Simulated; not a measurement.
**GdS: exchange against strain, a fit and a prediction**

One exchange coupling of GdS was computed for several values of isotropic strain. Fit a simple law to all rows but one, and predict the row left out.

Calculated with an electronic-structure code; PBEsol with U = 6 eV on Gd f; plane-wave spin-polarised DFT, collinear, default PAW files, exchange couplings from one run's states.

## 1. Set-up

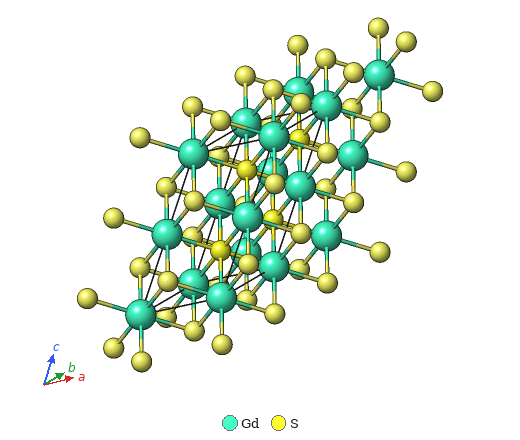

The starting structure, seen from a free direction (gadolinium teal, sulfur yellow). 1×2×1 cells are drawn. Some periodic images of atoms are drawn too.

Coordinates:

```cif
data_structure
_symmetry_space_group_name_H-M 'Fm-3m'
_symmetry_Int_Tables_number 225
_cell_length_a 5.5912
_cell_length_b 5.5912
_cell_length_c 5.5912
_cell_angle_alpha 90.000
_cell_angle_beta 90.000
_cell_angle_gamma 90.000
_cell_volume 174.79
loop_
_atom_site_label
_atom_site_type_symbol
_atom_site_symmetry_multiplicity
_atom_site_Wyckoff_symbol
_atom_site_fract_x
_atom_site_fract_y
_atom_site_fract_z
_atom_site_occupancy
Gd1 Gd 4 a 0.00000 0.00000 0.00000 1
S1 S 4 b 0.00000 0.00000 0.50000 1
```

## 2. The reference run

The input, input.yaml:

```yaml
crystal:
  lattice:
    - [0.0, 2.7955983963, 2.7955983963]
    - [2.7955983963, 0.0, 2.7955983963]
    - [5.5911967926, 5.5911967926, 0.0]
  atoms:
    - { symbol: Gd, position: [0.0, 0.0, 0.0], spin: 7.1 }
    - { symbol: Gd, position: [0.0, 0.0, 0.5], spin: -7.1 }
    - { symbol: S, position: [0.5, 0.5, 0.25] }
    - { symbol: S, position: [0.5, 0.5, 0.75] }
magnetization:
  spin_polarized: true
kpoints:
  mp_grid: { grid: [8, 8, 4] }
  band_path:
    path:
      - [0.0, 0.0, 0.0]
      - [0.0, 0.0, -0.5]
      - [0.3125, 0.625, 0.125]
      - [0.3125, 0.6875, 0.5]
      - [0.5, 0.5, 0.5]
      - [0.0, 0.0, 0.0]
      - [0.34375, 0.6875, 0.6875]
    npoints: 11
hamiltonian:
  xc: pbesol
  hubbard:
    sites: [{ species: Gd, l: f, u_eff: 6.0 }]
    projectors: ortho-atomic
scf:
  occupations: { method: fermi_dirac, width: 0.05 }
  lower_state_search: "off"
output:
  write_bands: true
  eigenstates:
    nscf_kmesh: { grid: [8, 8, 4] }
    top_band: c72
    exchange_couplings: { magnetic: [{ species: Gd }] }
checkpoint:
  read: ground.run
```

Command:

```
> dft run input.yaml --threads 4 --pin off --max-ram 8192MiB --backend cpu --events-out ev --progress --plain --runs-dir out
```

Numbers of over 12 decimals in the logs are rounded to 6 here.

Output:

```text
[...]
k-point 1 ↑: bands = [... 20 lower, 9.7225, 10.0872, 10.0872, 13.6546, 13.8304, 13.8304, 14.9181, 15.1116, ... 10 higher]
  k-point 2 ↑: bands = [... 20 lower, 9.1967, 9.4526, 9.4526, 13.7538, 14.3055, 14.3055, 14.4245, 15.1402, ... 10 higher]
  k-point 34 ↓: bands = [... 20 lower, 8.8639, 8.9199, 8.9768, 14.4020, 14.8779, 14.8887, 14.9486, 15.9925, ... 10 higher]
Occupation matrices written to <dir>
[key lines of the parts left out:]
SCF converged after 2 iterations
Magnetization: -0.0000 μB (24.0000 up, 24.0000 down)
Free energy (F): -20233.815990 eV
Fermi energy:    13.717325 eV
```

The job ended after 2.9 min (4 threads of Arm Neoverse V1, shared host; peak memory 2.3 GiB).

The state is antiferromagnetic, the couplings are taken by the formula for constrained moments, and E = −Σ J_ij e_i·e_j over ordered pairs of unit vectors. The series follows the Gd–Gd pairs at 5.59 Å that are the strongest in this run. The other runs scale the cell and the atoms with it by 1 + ε, without relaxing, and converge the same order anew.

## 3. The series

| strain ε (%) | J (meV) | mean-field temperature (K) | largest moment (μB) | cheapest rotation on the mesh | gap |
| --- | --- | --- | --- | --- | --- |
| -4 | -1.63 | 118 | 7.02 | negative | none |
| -2 | -1.515 | 113 | 7.05 | negative | none |
| 0 | -1.438 | 110 | 7.07 | negative | none |
| +2 | ? | ? | ? | ? | ? |
| +4 | -1.385 | 109 | 7.12 | negative | none |

Not in the table, since the run failed, left the order or spin state, lacked empty bands or strained the cell another way: uniaxial strain -3 % (along the conventional c) (J = -1.50 meV, largest moment 7.05 μB) and uniaxial strain +3 % (along the conventional c) (J = -1.45 meV, largest moment 7.08 μB). The cheapest rotation is the lowest energy of a small turn of the moments; a negative one marks a state that is not the lowest by its couplings. Wanted: J at strain ε = +2 %.

## 4. The fit

J is a net of several terms, and no law is assured; as a first guess try a power of the distance, |J| ∝ d^(−n), a straight line of ln|J| against ln(1 + ε): ln|J| = a + b ln(1 + ε), with n = −b.

| x = ln(1 + ε) | y = ln\|J\| | x − x̄ | y − ȳ | fit |
| --- | --- | --- | --- | --- |
| -0.04082 | 0.4886 | -0.0354 | 0.0903 | 0.4679 |
| -0.02020 | 0.4154 | -0.0148 | 0.0172 | 0.4273 |
| 0 | 0.3633 | 0.00545 | -0.0350 | 0.3875 |
| 0.03922 | 0.3257 | 0.0447 | -0.0725 | 0.3103 |

With x̄ = -0.005451 and ȳ = 0.3982, least squares gives b = Σ(x − x̄)(y − ȳ)/Σ(x − x̄)² = -1.969 and a = ȳ − b x̄ = 0.3875. At x = 0.01980 the line gives y = 0.3485, so J = -1.42 meV.

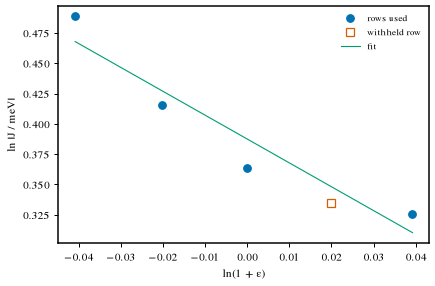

The straight-line fit, with the withheld run beside it.

## 5. What came out

```
J predicted by the fit                     : -1.42 meV
J of the withheld run                      : -1.40 meV
mean-field temperature of the withheld run : 109 K
largest moment of the withheld run         : 7.10 μB
its cheapest rotation and gap              : negative, none
```

**Reading.** The fit predicts -1.42 meV, and the withheld run gave -1.40 meV: a miss of 1.4 %. The line holds the rows used within 3 % of J. The mean exponent is n = 2.0; between neighbouring rows it runs from 0.96 to 3.5. In 5 of the 5 runs the program gave no Tyablikov temperature (state not lowest). In every row the state is not the lowest by its own couplings, so another order may lie lower. Where the cheapest rotation is negative the state is not the lowest by its own couplings, or nearly so, and the mean-field temperature can be that of another order; the fit is made on J alone.

To bear in mind: Leaving out the upper third of the empty bands moves the rigid couplings by up to 4.8 % in these runs, a measure of how firm the rows are. Computed site moments are counted inside spheres whose size follows the cell. Atoms were strained with the cell and not relaxed. Couplings of f moments are uncertain: rigid ones can be several times the constrained ones, and both can miss. Temperatures are mean-field values for classical spins, which lie above the model's own transition. Against total energies, these couplings put the other orders at 18 meV («antiferro q=(0,1/2,1/2) +−», self-consistent 18) and 17 meV («ferro +», self-consistent 19) a magnetic atom above «antiferro q=(0,0,1/2) +−» (free energies at a smearing of 0.05 eV; pairs out to 11.2 Å, the last 1 Å of which moves the sums by up to 1.6 meV; q in fractions of the reciprocal vectors of the smallest cell). The cell is a computed entry of a database, at its computed volume; whether it is the phase that this substance takes at low temperature was not checked, so the results belong to this structure alone. Left out of this account: 1 Monte Carlo run that failed a check (kept pairs that miss the full mean field or do not join the spins in all directions, a cold end out of equilibrium, or a doubtful anisotropy). The program's own search for lower states was off in the run that this rests on. The 4f shell is half filled, so it carries no orbital moment to first order.

[Logs and program files are shortened in this print: banners, set-up blocks, solver, clock and traceback lines can be left out without a mark of their own.]

[Logs are printed without paths, hosts, clocks, repeated set-up lines and the standing remarks that a program may print on its own settings, such as how far it seeks lower states.]

[Hosts, paths, dates, database ids (printed as entryN), source tags and the programs' standing remarks are cut or masked in the printed files.]

[Where a cell is said to come from a database of computed structures, the database is the Materials Project.]
